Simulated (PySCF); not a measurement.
# C5H13N: NMR shifts, electronic excitations and K edges in gas and solvents

Aim: compute the NMR shifts, electronic excitations and K edges of C5H13N (`CC(C)N(C)C`), and see what a dielectric continuum does where one was used.

Programs: PySCF 2.14.0, with density-fitted response routines of our own. Each step states its level of theory. These are calculated values for one molecule, in the gas phase or a continuum, unless marked as measured. Atoms count from 0, in the outputs and in this text.

**What was measured.**

Pretsch, Buehlmann, Badertscher, Structure Determination of Organic Compounds, 4th ed. (2009) reports, for a solution: ¹³C shift of C1 against TMS 55.5 ppm; ¹³C shift of C0, C2 against TMS 18.7 ppm.

How close the calculation comes is told below.

### Step 1. The molecule as given

19 atoms, charge 0, multiplicity 1; geometry from: GFN2-xTB. The atoms were then displaced at random by about 0.01 Å, so the start is not that level's minimum.

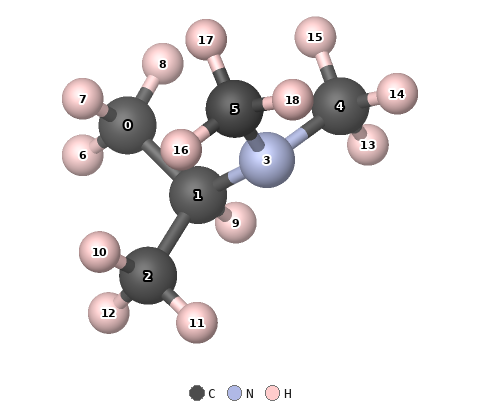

As it starts; carbon dark grey, nitrogen light blue, hydrogen pink, atoms numbered; sticks join atoms by distance.

### Step 2. Relaxing the molecule at PBE0-D3(BJ)/def2-SVP

The job: settings as JSON, then the geometry in Å.

```
{"job": {"xc": "PBE0", "basis": "def2-SVP", "d3": "d3bj", "grid": 1, "shake": 0.01, "kind": "geom"}, "charge": 0, "multiplicity": 1}
C      0.924270     1.015420     0.977220
C      0.633860    -0.345370     0.355940
C      1.715590    -0.693090    -0.659030
N     -0.641810    -0.507130    -0.254640
C     -1.748700    -0.670190     0.696800
C     -1.026430     0.474100    -1.260540
H      1.858440     1.025950     1.510620
H      0.975500     1.808900     0.194740
H      0.114590     1.315110     1.693010
H      0.680850    -1.087780     1.172800
H      1.852900     0.093700    -1.380310
H      1.487260    -1.613220    -1.156410
H      2.655240    -0.813030    -0.143990
H     -1.500110    -1.435580     1.433170
H     -2.649220    -0.987380     0.175930
H     -1.982920     0.275120     1.264950
H     -0.210860     0.576100    -1.978250
H     -1.259550     1.468020    -0.835440
H     -1.909620     0.107390    -1.785830
```

Run with:

```console
$ OMP_NUM_THREADS=1 python probes_run.py task.json out
```

One launch serves the whole session: the jobs run in the order shown.

The log of the run:

```text
step   0  E = -252.61377899  max force = 0.046641
step   1  E = -252.61776314  max force = 0.007442
step   2  E = -252.61869743  max force = 0.002893
step   3  E = -252.61893694  max force = 0.001528
step   4  E = -252.61899013  max force = 0.001030
step   5  E = -252.61901154  max force = 0.000764
step   6  E = -252.61901932  max force = 0.000407
optimisation converged
```

It took 2.4 min on 1 thread of AMD EPYC, shared host; peak memory 0.63 GiB.

Along the way:

```csv
step,energy from step 0 (eV),largest force component (eV/Å)
0,0.0000,2.3984
1,-0.1084,0.3827
2,-0.1338,0.1488
3,-0.1404,0.0786
4,-0.1418,0.0530
5,-0.1424,0.0393
6,-0.1426,0.0209
```

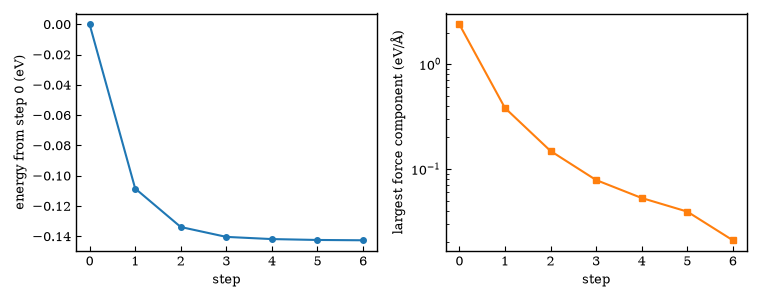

Energy and force, step by step.

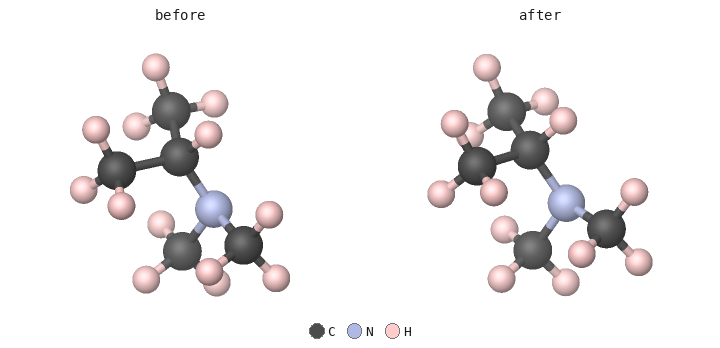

Before and after, at one scale.

Distances of close pairs at the start and the end, largest changes first:

```csv
bond,before (Å),after (Å),change (Å)
C1–N3,1.423,1.460,+0.036
N3–C4,1.469,1.438,-0.031
C2–H11,1.071,1.100,+0.029
C2–H10,1.076,1.102,+0.025
C0–H6,1.076,1.101,+0.025
C2–H12,1.078,1.100,+0.022
C0–H8,1.121,1.101,-0.021
N3–C5,1.457,1.440,-0.017
```

The next job starts from the end point, and lists it.

```csv
at the end point,value
point group (found at 0.08 Å tolerance),C1
"rotational constants (GHz, main isotopes)","4.485, 2.710, 2.375"
dipole moment (D),0.47
```

### Step 3. Nuclear shieldings: PBE0/pcSseg-1 in chloroform

The job: settings as JSON, then the geometry in Å.

```
{"job": {"kind": "nmr", "xc": "PBE0", "basis": "pcSseg-1", "solvent": "chloroform", "pop": true}, "charge": 0, "multiplicity": 1}
C      0.798995     0.889614     1.195627
C      0.688414    -0.323278     0.266764
C      1.782821    -0.308216    -0.793057
N     -0.627763    -0.514058    -0.335560
C     -1.631157    -0.978996     0.583719
C     -1.105138     0.565255    -1.160442
H      1.784692     0.915931     1.684935
H      0.682493     1.833296     0.638883
H      0.035229     0.867969     1.987805
H      0.851834    -1.227037     0.880676
H      1.754768     0.609178    -1.402372
H      1.673459    -1.171294    -1.465876
H      2.775766    -0.351317    -0.320935
H     -1.262669    -1.858158     1.135164
H     -2.531985    -1.287387     0.028577
H     -1.955317    -0.221979     1.334056
H     -0.340135     0.866491    -1.890551
H     -1.409599     1.473971    -0.593768
H     -1.985799     0.230516    -1.732162
```

Method: GIAO PBE0/pcSseg-1 NMR shielding, non-relativistic, IEF-PCM chloroform.

The log of the run:

```text
coarse grid: 14552 points
cycle   1  E = -252.6767740241  dE =  3.541e-01  |g| = 3.916e-01  |ddm| = 3.531e+00
cycle   2  E = -252.6736418842  dE =  3.132e-03  |g| = 4.181e-01  |ddm| = 7.832e-01
cycle   3  E = -252.7188048048  dE = -4.516e-02  |g| = 4.315e-02  |ddm| = 4.168e-01
cycle   4  E = -252.7190779842  dE = -2.732e-04  |g| = 2.256e-02  |ddm| = 5.096e-02
cycle   5  E = -252.7191790811  dE = -1.011e-04  |g| = 4.952e-03  |ddm| = 2.193e-02
cycle   6  E = -252.7191838930  dE = -4.812e-06  |g| = 9.616e-04  |ddm| = 4.853e-03
final grid: 136872 points
cycle   7  E = -252.7552955156  dE = -4.468e-05  |g| = 9.207e-03  |ddm| = 3.154e-02
cycle   8  E = -252.7552886595  dE =  6.856e-06  |g| = 1.059e-02  |ddm| = 1.809e-02
cycle   9  E = -252.7553178472  dE = -2.919e-05  |g| = 6.762e-04  |ddm| = 9.983e-03
cycle  10  E = -252.7553179320  dE = -8.485e-08  |g| = 2.492e-04  |ddm| = 7.263e-04
cycle  11  E = -252.7553179441  dE = -1.212e-08  |g| = 4.856e-05  |ddm| = 2.170e-04
cycle  12  E = -252.7553179445  dE = -4.084e-10  |g| = 1.970e-05  |ddm| = 5.579e-05
converged SCF energy = -252.7553179445

GIAO shielding tensors (ppm)
atom      isotropic    diamagn.    paramagn.     s11        s22        s33       span
  0 C      174.573     249.720     -75.147    164.123    171.474    188.121     23.999
  1 C      129.516     244.693    -115.177    111.228    116.449    160.872     49.644
  2 C      161.178     247.426     -86.248    136.781    158.690    188.064     51.283
  3 N      227.939     324.288     -96.349    183.993    236.160    263.666     79.673
  4 C      139.971     246.389    -106.418    111.054    122.912    185.945     74.891
  5 C      150.740     247.432     -96.692    126.885    140.305    185.030     58.145
  6 H       30.836      30.292       0.544     26.494     28.461     37.555     11.061
  7 H       30.565      31.391      -0.825     26.358     29.761     35.577      9.219
  8 H       30.012      31.177      -1.165     24.511     29.348     36.178     11.668
  9 H       28.716      33.105      -4.389     25.356     27.719     33.075      7.719
 10 H       30.004      30.837      -0.834     26.465     29.225     34.321      7.856
 11 H       30.256      30.087       0.169     26.216     27.661     36.892     10.676
 12 H       30.238      29.485       0.753     25.958     27.941     36.815     10.857
 13 H       28.996      30.391      -1.395     24.841     26.341     35.805     10.964
 14 H       28.898      29.608      -0.710     24.634     26.146     35.914     11.280
 15 H       28.966      30.434      -1.468     24.570     27.458     34.870     10.300
 16 H       28.842      31.354      -2.512     23.657     28.169     34.699     11.042
 17 H       29.547      30.947      -1.400     24.875     28.099     35.667     10.792
 18 H       29.285      30.091      -0.807     24.877     26.704     36.274     11.396
```

Wall time 50 s (1 thread of AMD EPYC, shared host); peak memory 0.92 GiB.

The references, computed at this level on geometries of the same kind, shield at (ppm): ¹H TMS 31.25, ¹³C TMS 185.2, ¹⁵N NH3 267.8. Their shielding less the atom's gives the shift. The references are single molecules in the same continuum, so shifts against H2O, NH3, PH3, H3PO4 or CFCl3 are not on the usual liquid scales and can be off by tens of ppm. Atoms listed in one row are averaged.

```csv
atoms,environment,σ (ppm),δ (ppm),measured
C1,sp3 CH bonded to N,129.5,55.6,55.5
"C4, C5",methyl carbon bonded to N,145.4,39.8,–
"C0, C2",methyl carbon,167.9,17.3,18.7
H9,hydrogen on an sp3 CH bonded to N,28.72,2.53,–
"H13, H14, H15, H16, H17, H18",hydrogen on a methyl carbon bonded to N,29.09,2.16,–
"H6, H7, H8, H10, H11, H12",hydrogen on a methyl carbon,30.32,0.93,–
N3,amine nitrogen,227.9,39.9,–
```

Measured values: solution, not stated per compound (mostly CDCl3 or CCl4); Pretsch, Buehlmann, Badertscher, Structure Determination of Organic Compounds, 4th ed. (2009), against TMS.

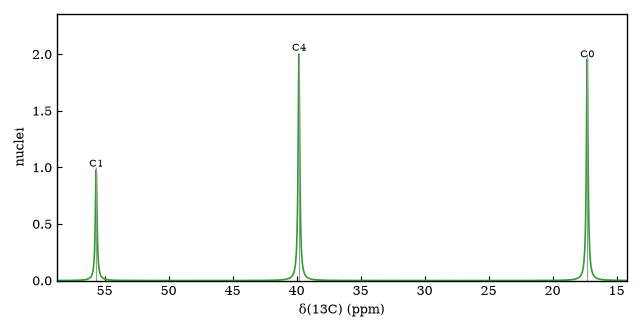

¹³C lines at the computed shifts, without couplings. Lines are broadened to a width of 0.15 ppm (Lorentzian).

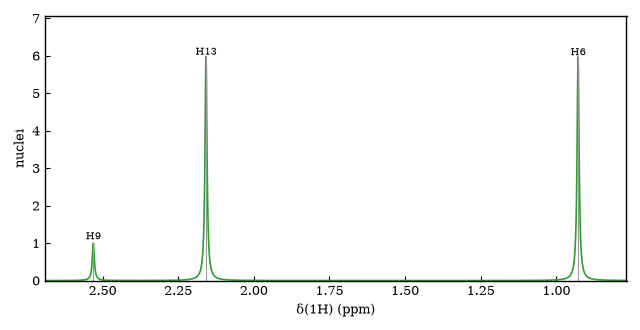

¹H lines at the computed shifts, without couplings. Lines are broadened to a width of 0.01 ppm (Lorentzian).

The run also stored atomic charges by several schemes (e):

```csv
atoms,Mulliken,IAO,Hirshfeld,ESP fit
"C0, C2",-0.24,-0.42,-0.12,-0.60
C1,-0.17,0.01,0.02,0.54
N3,-0.60,-0.26,-0.10,-0.34
"C4, C5",-0.10,-0.30,-0.07,-0.39
```

IAO charges:

C0 -0.43; C1 0.01; C2 -0.42; N3 -0.26; C4 -0.30; C5 -0.30; H6 0.14; H7 0.13; H8 0.13; H9 0.13; H10 0.13; H11 0.14; H12 0.14; H13 0.14; H14 0.14; H15 0.10; H16 0.14; H17 0.10; H18 0.14

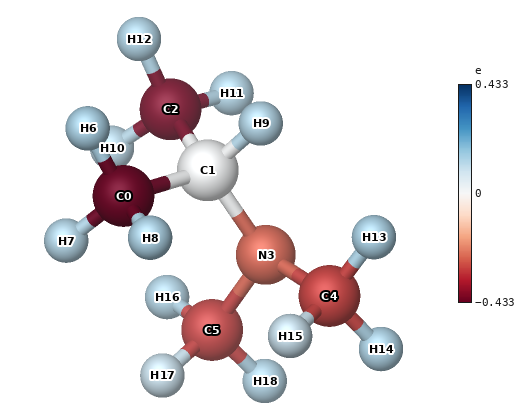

IAO charges, as colours on the atoms.

Mayer bond orders: C0–C1 1.01, C1–C2 1.04, C1–N3 0.96, N3–C4 0.99, N3–C5 0.97.

### Step 4. Nuclear shieldings: PBE0/pcSseg-1 in cyclohexane

The job, as its differences from that of step 3:

```diff
@@ -1,2 +1,2 @@
-{"job": {"kind": "nmr", "xc": "PBE0", "basis": "pcSseg-1", "solvent": "chloroform", "pop": true}, "charge": 0, "multiplicity": 1}
+{"job": {"kind": "nmr", "xc": "PBE0", "basis": "pcSseg-1", "solvent": "cyclohexane", "pop": false}, "charge": 0, "multiplicity": 1}
 C      0.798995     0.889614     1.195627
```

Level: GIAO PBE0/pcSseg-1 NMR shielding, non-relativistic, IEF-PCM cyclohexane.

The log of the run:

```text
coarse grid: 14552 points
cycle   1  E = -252.6747267239  dE =  3.560e-01  |g| = 3.953e-01  |ddm| = 3.531e+00
cycle   2  E = -252.6702236819  dE =  4.503e-03  |g| = 4.280e-01  |ddm| = 8.188e-01
cycle   3  E = -252.7176319703  dE = -4.741e-02  |g| = 4.661e-02  |ddm| = 4.427e-01
cycle   4  E = -252.7179570852  dE = -3.251e-04  |g| = 2.375e-02  |ddm| = 5.509e-02
cycle   5  E = -252.7180697288  dE = -1.126e-04  |g| = 5.017e-03  |ddm| = 2.326e-02
cycle   6  E = -252.7180746615  dE = -4.933e-06  |g| = 1.062e-03  |ddm| = 5.200e-03
final grid: 136872 points
cycle   7  E = -252.7541941450  dE = -4.438e-05  |g| = 9.287e-03  |ddm| = 3.154e-02
cycle   8  E = -252.7541864518  dE =  7.693e-06  |g| = 1.080e-02  |ddm| = 1.847e-02
cycle   9  E = -252.7542168204  dE = -3.037e-05  |g| = 7.224e-04  |ddm| = 1.036e-02
cycle  10  E = -252.7542169191  dE = -9.871e-08  |g| = 2.548e-04  |ddm| = 7.873e-04
cycle  11  E = -252.7542169317  dE = -1.260e-08  |g| = 5.042e-05  |ddm| = 2.234e-04
cycle  12  E = -252.7542169322  dE = -4.417e-10  |g| = 2.082e-05  |ddm| = 5.989e-05
converged SCF energy = -252.7542169322

GIAO shielding tensors (ppm)
atom      isotropic    diamagn.    paramagn.     s11        s22        s33       span
  0 C      174.324     249.628     -75.304    163.835    171.315    187.822     23.988
  1 C      129.394     244.666    -115.272    111.242    116.270    160.670     49.428
  2 C      161.047     247.259     -86.212    136.840    158.478    187.822     50.982
  3 N      227.522     324.083     -96.561    183.764    235.926    262.877     79.114
  4 C      139.741     246.297    -106.556    110.883    122.688    185.652     74.769
  5 C      150.580     247.336     -96.756    126.677    140.300    184.762     58.085
  6 H       30.865      30.311       0.554     26.547     28.498     37.549     11.002
  7 H       30.583      31.387      -0.804     26.384     29.790     35.574      9.190
  8 H       30.025      31.173      -1.148     24.534     29.367     36.173     11.639
  9 H       28.748      33.117      -4.369     25.400     27.758     33.087      7.687
 10 H       30.045      30.850      -0.805     26.502     29.283     34.349      7.847
 11 H       30.190      30.004       0.186     26.137     27.600     36.832     10.696
 12 H       30.281      29.504       0.777     26.022     27.986     36.835     10.813
 13 H       29.023      30.408      -1.385     24.883     26.373     35.811     10.928
 14 H       28.912      29.605      -0.694     24.664     26.162     35.910     11.246
 15 H       28.990      30.440      -1.451     24.598     27.488     34.883     10.285
 16 H       28.869      31.377      -2.508     23.695     28.203     34.708     11.013
 17 H       29.569      30.944      -1.376     24.898     28.131     35.677     10.779
 18 H       29.301      30.084      -0.783     24.908     26.721     36.273     11.365
```

It took 43 s on 1 thread of AMD EPYC, shared host; peak memory 0.92 GiB.

Key values: δ C1 55.4, C4 39.7, C0 17.1, N3 39.4, H9 2.51, H13 2.15 ppm (means over like atoms).

### Step 5. Shielding tensors: WP04/pcSseg-1 in chloroform

The job, as its differences from that of step 4:

```diff
@@ -1,2 +1,2 @@
-{"job": {"kind": "nmr", "xc": "PBE0", "basis": "pcSseg-1", "solvent": "cyclohexane", "pop": false}, "charge": 0, "multiplicity": 1}
+{"job": {"kind": "nmr", "xc": "WP04", "basis": "pcSseg-1", "solvent": "chloroform", "pop": false}, "charge": 0, "multiplicity": 1}
 C      0.798995     0.889614     1.195627
```

Method: GIAO WP04/pcSseg-1 NMR shielding, non-relativistic, IEF-PCM chloroform.

The log of the run:

```text
coarse grid: 14552 points
cycle   1  E = -259.4881503700  dE =  2.249e-01  |g| = 6.932e-01  |ddm| = 3.627e+00
cycle   2  E = -259.4090752087  dE =  7.908e-02  |g| = 8.837e-01  |ddm| = 1.504e+00
cycle   3  E = -259.6122034142  dE = -2.031e-01  |g| = 1.048e-01  |ddm| = 9.758e-01
cycle   4  E = -259.6141569713  dE = -1.954e-03  |g| = 3.895e-02  |ddm| = 1.038e-01
cycle   5  E = -259.6144584533  dE = -3.015e-04  |g| = 7.005e-03  |ddm| = 3.120e-02
cycle   6  E = -259.6144674865  dE = -9.033e-06  |g| = 2.316e-03  |ddm| = 7.091e-03
final grid: 136872 points
cycle   7  E = -259.6690374273  dE = -7.021e-05  |g| = 1.035e-02  |ddm| = 3.823e-02
cycle   8  E = -259.6690196833  dE =  1.774e-05  |g| = 1.325e-02  |ddm| = 1.954e-02
cycle   9  E = -259.6690652132  dE = -4.553e-05  |g| = 5.844e-04  |ddm| = 1.128e-02
cycle  10  E = -259.6690652738  dE = -6.059e-08  |g| = 2.855e-04  |ddm| = 6.860e-04
cycle  11  E = -259.6690652918  dE = -1.807e-08  |g| = 4.965e-05  |ddm| = 2.062e-04
cycle  12  E = -259.6690652923  dE = -4.260e-10  |g| = 1.967e-05  |ddm| = 5.259e-05
converged SCF energy = -259.6690652923

GIAO shielding tensors (ppm)
atom      isotropic    diamagn.    paramagn.     s11        s22        s33       span
  0 C      159.573     250.870     -91.297    150.527    155.029    173.162     22.634
  1 C      114.775     247.200    -132.425     95.769    103.000    145.558     49.789
  2 C      148.646     248.543     -99.897    126.378    146.004    173.556     47.178
  3 N      206.566     326.902    -120.336    164.706    213.812    241.178     76.472
  4 C      127.475     247.073    -119.598    100.944    110.114    171.368     70.424
  5 C      136.489     248.421    -111.932    113.328    125.718    170.421     57.093
  6 H       31.062      30.552       0.509     27.099     28.877     37.209     10.111
  7 H       30.766      32.681      -1.915     27.037     29.977     35.284      8.248
  8 H       30.328      32.311      -1.983     25.429     29.729     35.826     10.397
  9 H       29.145      33.910      -4.765     26.045     28.350     33.040      6.996
 10 H       30.324      31.915      -1.591     27.015     29.606     34.349      7.333
 11 H       30.551      30.784      -0.233     26.864     28.272     36.517      9.654
 12 H       30.592      29.625       0.967     26.687     28.459     36.629      9.942
 13 H       29.409      31.040      -1.631     25.625     26.931     35.671     10.046
 14 H       29.335      29.774      -0.438     25.419     26.768     35.819     10.401
 15 H       29.290      31.402      -2.111     25.194     27.824     34.853      9.658
 16 H       29.245      32.526      -3.281     24.495     28.606     34.633     10.138
 17 H       29.758      32.112      -2.353     25.511     28.303     35.462      9.951
 18 H       29.649      30.392      -0.743     25.639     27.213     36.096     10.456
```

Wall time 43 s (1 thread of AMD EPYC, shared host); peak memory 0.97 GiB.

Key values: δ C1 58.3, C4 41.1, C0 19.0, N3 43.1, H9 2.40, H13 2.10 ppm (means over like atoms).

### Step 6. NMR shieldings: wB97X-D/pcSseg-1 in chloroform

The job, as its differences from that of step 5:

```diff
@@ -1,2 +1,2 @@
-{"job": {"kind": "nmr", "xc": "WP04", "basis": "pcSseg-1", "solvent": "chloroform", "pop": false}, "charge": 0, "multiplicity": 1}
+{"job": {"kind": "nmr", "xc": "wB97X-D", "basis": "pcSseg-1", "solvent": "chloroform", "pop": false}, "charge": 0, "multiplicity": 1}
 C      0.798995     0.889614     1.195627
```

Method: GIAO wB97X-D/pcSseg-1 NMR shielding, non-relativistic, IEF-PCM chloroform.

The log of the run:

```text
coarse grid: 14552 points
cycle   1  E = -252.9237723722  dE =  5.783e-01  |g| = 2.817e-01  |ddm| = 3.497e+00
cycle   2  E = -252.9382703524  dE = -1.450e-02  |g| = 1.852e-01  |ddm| = 3.999e-01
cycle   3  E = -252.9455078735  dE = -7.238e-03  |g| = 4.171e-02  |ddm| = 1.540e-01
cycle   4  E = -252.9458385523  dE = -3.307e-04  |g| = 1.580e-02  |ddm| = 4.193e-02
cycle   5  E = -252.9458912171  dE = -5.266e-05  |g| = 3.272e-03  |ddm| = 1.465e-02
cycle   6  E = -252.9458941141  dE = -2.897e-06  |g| = 5.167e-04  |ddm| = 4.772e-03
final grid: 136872 points
cycle   7  E = -252.9861409375  dE = -2.267e-04  |g| = 4.432e-03  |ddm| = 4.215e-02
cycle   8  E = -252.9861448651  dE = -3.928e-06  |g| = 3.555e-03  |ddm| = 1.020e-02
cycle   9  E = -252.9861474694  dE = -2.604e-06  |g| = 6.642e-04  |ddm| = 2.896e-03
cycle  10  E = -252.9861475923  dE = -1.229e-07  |g| = 2.780e-04  |ddm| = 1.337e-03
cycle  11  E = -252.9861476109  dE = -1.860e-08  |g| = 4.857e-05  |ddm| = 2.985e-04
cycle  12  E = -252.9861476119  dE = -1.094e-09  |g| = 1.195e-05  |ddm| = 1.539e-04
cycle  13  E = -252.9861476120  dE = -6.537e-11  |g| = 4.636e-06  |ddm| = 3.583e-05
converged SCF energy = -252.9861476120

GIAO shielding tensors (ppm)
atom      isotropic    diamagn.    paramagn.     s11        s22        s33       span
  0 C      173.776     249.649     -75.873    163.987    169.845    187.497     23.510
  1 C      130.293     244.500    -114.207    112.017    117.149    161.715     49.698
  2 C      160.969     247.222     -86.252    136.754    158.742    187.411     50.657
  3 N      230.495     324.901     -94.406    186.131    238.522    266.832     80.702
  4 C      139.944     246.095    -106.151    111.201    123.292    185.338     74.137
  5 C      150.286     247.124     -96.837    127.214    139.238    184.407     57.194
  6 H       30.913      30.379       0.534     26.578     28.527     37.634     11.055
  7 H       30.657      31.590      -0.933     26.528     29.812     35.630      9.101
  8 H       30.147      31.364      -1.217     24.739     29.451     36.251     11.512
  9 H       28.925      33.234      -4.308     25.543     27.941     33.292      7.748
 10 H       30.112      30.989      -0.877     26.570     29.320     34.447      7.877
 11 H       30.352      30.167       0.185     26.286     27.811     36.958     10.672
 12 H       30.361      29.541       0.820     26.098     28.040     36.944     10.847
 13 H       29.125      30.497      -1.371     24.954     26.503     35.918     10.964
 14 H       29.022      29.695      -0.673     24.741     26.292     36.033     11.293
 15 H       29.106      30.676      -1.570     24.741     27.583     34.994     10.253
 16 H       28.980      31.503      -2.523     23.819     28.300     34.821     11.002
 17 H       29.651      31.185      -1.533     25.058     28.158     35.738     10.680
 18 H       29.371      30.200      -0.829     24.950     26.806     36.357     11.406
```

It took 58 s on 1 thread of AMD EPYC, shared host; peak memory 0.95 GiB.

This run: δ C1 55.0, C4 40.2, C0 17.9, N3 35.7, H9 2.44, H13 2.15 ppm (means over like atoms).

[end of part 1 of 2]
